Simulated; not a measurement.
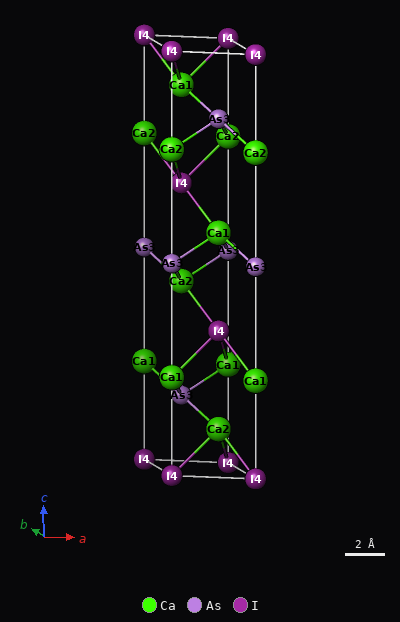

The structure (ball-and-stick view of the cell 3 times as large as that of the calculation, set on its symmetry axes, seen slightly off an axis; atoms are numbered from 1 in the order of the input).

## Ca$_{2}$AsI: single-point calculation

Ca$_{2}$AsI (4 atoms in the cell), computed with DFT PBE, scalar-relativistic, plane waves, norm-conserving potentials, no spin polarisation.

The structure derives from an entry of the Crystallography Open Database. It belongs to a series of runs on one base structure; here: as before, with the keys of group typo set back to the reference's. Figures and captions count atoms from 1; the log counts them from 0 in places.

Input
```yaml
crystal:
  lattice:
    - [2.1984991988, 1.2693041043, 7.43]
    - [-2.1984991988, 1.2693041043, 7.43]
    - [0.0, -2.5386082085, 7.43]
  atoms:
    - { symbol: Ca, position: [0.2313, 0.2313, 0.2313] }
    - { symbol: Ca, position: [0.7687, 0.7687, 0.7687] }
    - { symbol: As, position: [0.5, 0.5, 0.5] }
    - { symbol: I, position: [0.0, 0.0, 0.0] }
basis:
  ecutwfc: "48 Ry"
kpoints:
  mp_grid: { grid: [3, 3, 3] }
hamiltonian:
  xc: pbe
  pseudopotentials: { kind: nc }
scf:
  occupations: { method: gaussian, width: 0.1 }
  max_iter: 300
output:
  forces: true
  stress: true
  eigenvalues: true
```

Machine: 1 thread of an x86-64 CPU, shared host.

Launched with:
```bash
dft run input.yaml --threads 1 --pin off --max-ram 1331MiB --backend cpu --events-out ev --progress --plain --runs-dir out
```

Output
```
Warning: basis.ecutwfc = 653.073269903712 eV is below the records' recommended 1142.878222 eV, and the density's cutoff is lower with it unless basis.ecutrho_ratio is high enough to keep the records' density cutoff: compare with a run at a higher cutoff
basis.fft_grid_basis auto: the FFT boxes are laid along the combinations [[1, 0, -1], [0, 1, -1], [0, 0, 1]] of the cell's own vectors, 4.397, 4.397 and 7.852 Å long. The dense box has 40×40×72 points. Along the cell's own vectors, as sized, it would have 72×72×72, 3.24 times as many. Of the 12 symmetry operations that the crystal satisfies within crystal.symmetry.tolerance (time reversal apart; of a slab, those that keep its plane) the dense box along the cell's own vectors carries 12, and the one as laid loses 8 of those. basis.fft_grid_basis: typed keeps the cell's own vectors: state it where this run's energies or levels are differenced outside the engine with another run's, or held beside a run that keeps those vectors.
Engine: dft, x86_64-unknown-linux-gnu
Pseudopotentials: kind: nc
Pseudopotential: Ca, nc, valence charge 10, recommended cutoff 925.187132 eV (normal), Ca.nc.paw (PseudoDojo's, or run here from an input of PseudoDojo's: the run reads no file of this project's for it)
Pseudopotential: As, nc, valence charge 15, recommended cutoff 1142.878222 eV (normal), As.nc.paw
Pseudopotential: I, nc, valence charge 7, recommended cutoff 952.398519 eV (normal), I.nc.paw
Functional definition: PBE
  parameter kappa = 0.804
  parameter beta = 0.06672455060314922
  exchange = pbe_x(kappa = kappa, mu = beta*pi^2/3)
  correlation = pbe_c(beta = beta)
Crystal: 4 atoms, lattice volume = 124.403 Å³
Basis set: ecut = 653.073269903712 eV, 4687 PW (Γ), FFT grids on a1−a3, a2−a3, a3, exchange–correlation on 80×80×144 points (8 copies of the dense FFT grid, shifted against one another)
Bands: 26, of which v1, the nominal top of the filled ones, is band 21 counted from 1 (20 counted from 0)
Symmetry: 12 space group operations
Space group: R-3m (ITA 166), of the structure as read, at distance tolerance 5.0e-5 Å
k-points: 6 of 27
Non-local potential: Ca, projectors of the file, l = 0: 2, l = 1: 2, l = 2: 2
Non-local potential: As, projectors of the file, l = 0: 2, l = 1: 2, l = 2: 2
Non-local potential: I, projectors of the file, l = 0: 2, l = 1: 2, l = 2: 2, l = 3: 2
Initial density: superposition of atomic densities (chi_scale 0.1, normalization cell, long waves kept (reshape's long-wave potential 0.10 eV rms))
Initial wavefunctions: pseudopotential atomic-orbital guess
Functional: x = pbe(κ = 0.804, μ = 0.2195149727645171), c = pbe(β = 0.06672455060314922)
SCF iter   1: F=—  HF=-5336.870909 eV  |F-HF|=—  |Δ(HF+E_count)|=         —  Δρ=1.23e-1  dr2=1.52e1  ethr=3.10e-3  ⟨swp⟩=14.2  Hψ=1301  notcnv=0
preconditioner: auto → Resta (q_TF=auto, 2.277 Å⁻¹)  ε∞=6.2  [insulator: Δε(μ)=0.177 eV  Ē_g=5.857 eV  σ=0.100 eV  W_gap=0.65  n_scr=28 (ndim 8)  ℏωp=13.3 eV  f_vac=0.000  D(μ)=2.81/eV (n_scr^D=22)  ε∞_Penn≈6.2]
SCF iter   2: F=—  HF=-5332.695939 eV  |F-HF|=—  |Δ(HF+E_count)|=    4.17e0  Δρ=5.31e-2  dr2=2.94e0  ethr=3.10e-3  ⟨swp⟩=4.5  Hψ=391  notcnv=0  defer=3
SCF iter   3: F=—  HF=-5331.617788 eV  |F-HF|=—  |Δ(HF+E_count)|=    1.08e0  Δρ=9.39e-3  dr2=4.94e-1  ethr=3.10e-3  ⟨swp⟩=4.3  Hψ=375  notcnv=0  defer=6
SCF iter   4: F=—  HF=-5331.453029 eV  |F-HF|=—  |Δ(HF+E_count)|=   1.65e-1  Δρ=3.72e-3  dr2=5.59e-2  ethr=1.18e-3  ⟨swp⟩=4.2  Hψ=278  notcnv=0
automatic band count: iteration 4 solves 25 bands in place of 26: the levels show a gap, and the empty bands left out lie too high to hold charge; the band table lists the bands solved (type scf.n_extra_bands for more)
SCF iter   5: F=—  HF=-5331.440310 eV  |F-HF|=—  |Δ(HF+E_count)|=   1.27e-2  Δρ=1.03e-3  dr2=1.77e-3  ethr=1.33e-4  ⟨swp⟩=3.5  Hψ=273  notcnv=0
SCF iter   6: F=—  HF=-5331.441172 eV  |F-HF|=—  |Δ(HF+E_count)|=   8.62e-4  Δρ=3.48e-4  dr2=1.93e-4  ethr=4.20e-6  ⟨swp⟩=2.0  Hψ=253  notcnv=0
SCF iter   7: F=—  HF=-5331.441273 eV  |F-HF|=—  |Δ(HF+E_count)|=   1.01e-4  Δρ=9.17e-5  dr2=1.64e-5  ethr=4.59e-7  ⟨swp⟩=2.7  Hψ=262  notcnv=0
SCF iter   8: F=—  HF=-5331.441706 eV  |F-HF|=—  |Δ(HF+E_count)|=   4.33e-4  Δρ=2.82e-5  dr2=2.14e-6  ethr=3.92e-8  ⟨swp⟩=2.7  Hψ=266  notcnv=0
SCF iter   9: F=-5331.441706 eV  HF=-5331.441706 eV  |F-HF|=1.10e-8  |Δ(HF+E_count)|=   2.14e-7  Δρ=8.96e-6  dr2=9.54e-8  ethr=2.38e-10  ⟨swp⟩=11.0  Hψ=1120  notcnv=0
SCF 1 converged in 9 iterations: F = -5331.441706 eV  dr2 = 9.54e-8
```

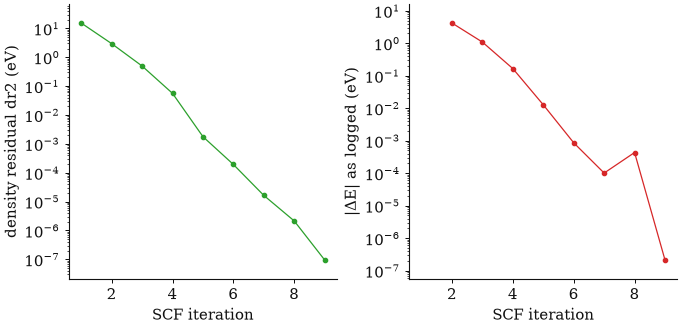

Convergence of the self-consistent field: density residual dr2 and size of the energy change against the SCF iteration. The residual falls at every step.

```
SCF converged after 9 iterations
Free energy (F): -5331.441706 eV
Harris-Foulkes:  -5331.441706 eV  (|F-HF|=1.10e-8)
Internal energy: -5331.441706 eV  (E = F + TS)
E sigma→0 (E₀):  -5331.441706 eV
Fermi energy:    7.297135 eV
--- Per-component energies (eV) ---
  E_band       = -565.240027
  E_kinetic    = 2805.178333
  E_local      = -5214.944717  (includes V_loc(G=0)·N_el)
  E_nonlocal   = -834.094815
  E_hartree    = 1788.010637
  E_xc         = -1147.736940
  E_vxc        = -897.403726  (∫ρ·V_xc dr)
  E_ewald      = -2727.854204
  E_smearing   = -0.000000  (= −TS)
  E_closure    = 0.000000  (closes the sum)
  Σ components = -5331.441706   (vs F -5331.441706, Δ=0.00e0)
--- Forces (eV/Å), atoms counted from 1 ---
  atom   1  Ca     0.00000000    -0.00000000    -0.09887942
  atom   2  Ca     0.00000000     0.00000000     0.09887942
  atom   3  As     0.00000000    -0.00000000    -0.00000000
  atom   4  I      0.00000000     0.00000000     0.00000000
  max |Σ_I F_I| component: 5.39e-28 eV/Å
--- Stress (GPa, compression-positive) ---
        0.076473       0.000000       0.000000
        0.000000       0.076473      -0.000000
        0.000000      -0.000000      -0.146074
  P = ⅓ Tr σ = 0.0023 GPa (0.023 kbar)
--- Band table (eV; the first three rows and the last of 6) ---
  k-point 0: bands = ["-34.1113", "-34.1039", "-27.9805", "-27.9805", "-27.9335", "-27.8243", "-27.8243", "-15.2348", "-15.1451", "-15.1119", "-15.1119", "-15.0967", "-15.0967", "-6.9451", "-2.6596", "2.2122", "3.9460", "3.9460", "5.8842", "6.3762", "6.3762", "8.5486", "9.3996", "9.3996", "9.5115"]
  k-point 1: bands = ["-34.1098", "-34.1048", "-28.0351", "-27.9970", "-27.9813", "-27.9573", "-27.9527", "-15.2141", "-15.1747", "-15.1310", "-15.1263", "-15.1202", "-15.0969", "-6.7460", "-2.3975", "2.4508", "2.7249", "3.6252", "4.7764", "5.6697", "6.1296", "8.7157", "9.5032", "9.9114", "10.3704"]
  k-point 2: bands = ["-34.1099", "-34.1047", "-28.0323", "-28.0301", "-28.0135", "-27.9526", "-27.8952", "-15.2143", "-15.1780", "-15.1292", "-15.1270", "-15.1185", "-15.0962", "-6.7450", "-2.4015", "2.3915", "2.7321", "3.6301", "4.9135", "5.7905", "6.1143", "8.4806", "9.1579", "9.8424", "10.2756"]
  k-point 5: bands = ["-34.1098", "-34.1051", "-28.0329", "-28.0072", "-27.9841", "-27.9760", "-27.9617", "-15.2125", "-15.1793", "-15.1304", "-15.1269", "-15.1179", "-15.0964", "-6.7444", "-2.4017", "2.3686", "2.7238", "3.6299", "5.0873", "5.6729", "6.1222", "8.2239", "9.4997", "9.8974", "10.0861"]
```

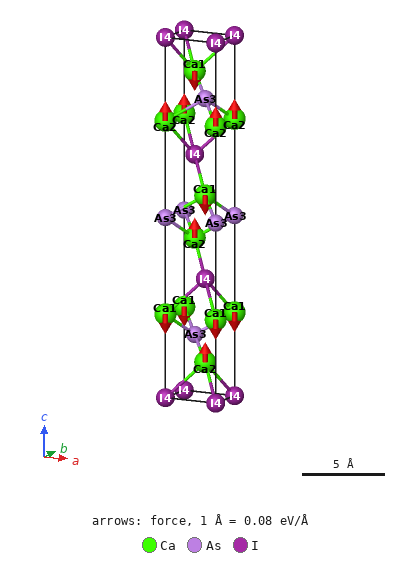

Forces on the atoms as red arrows (ball-and-stick view of the cell 3 times as large as that of the calculation, set on its symmetry axes, seen slightly off an axis; atoms are numbered from 1 in the order of the input). The largest act on Ca1, Ca2 (0.10 eV/Å). The geometry is not a stationary point of this energy.

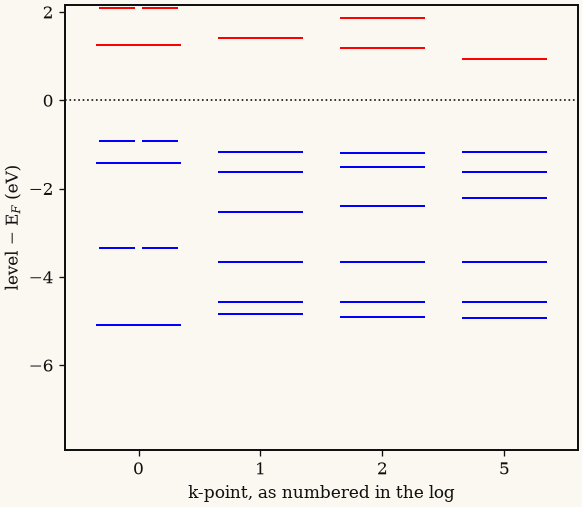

Kohn–Sham levels near the Fermi level (dotted) at the few k-points that the log prints; levels within 0.02 eV of each other stand side by side. Among these points the highest filled and lowest empty levels are 1.85 eV apart, which is the gap on the mesh.

Summary

- outcome: converged
- space group (tolerance 0.01 Å): R-3m (166)
- electrons treated: 42
- free energy: −5331.4417 eV
- Fermi energy: 7.297 eV
- gap on the k-point mesh: 1.85 eV
- pressure: 0.00 GPa
- largest force (length of the vector): 0.099 eV/Å
- wall time: 5.7 s
- peak memory: 0.38 GiB

The program warns: the cutoff is below the recommended one.
